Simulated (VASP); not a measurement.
# Electron bands of TiTe₂, by element

A single layer of TiTe₂ with a hexagonal cell, 3.4 Å from its lowest to its highest nuclei, a = 3.777 Å in the plane. Computed with PBEsol in VASP (a plane-wave cutoff of 300 eV and 9 × 9 × 1 k-points). The size of the dots shows how much of each state lies on each element, as shares of the weight projected on atoms.

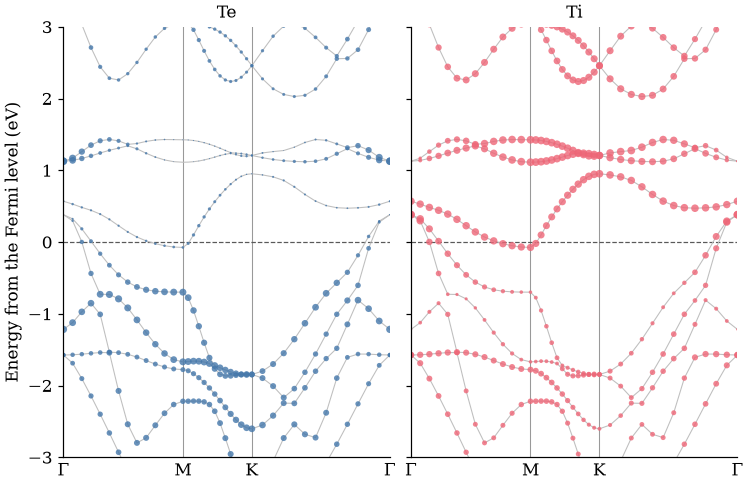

Within 0.3 eV of the Fermi level the states on these lines have 83 % of their weight on Ti and 17 % on Te. Spin–orbit coupling is left out.

The run (VASP, SCF, bands and DOS, PBEsol, TiTe2, 3 atoms, k-mesh 9×9×1, cutoff 300 eV) took 23 s on 2 MPI ranks of AMD EPYC 7R43 (Zen 3), shared host.
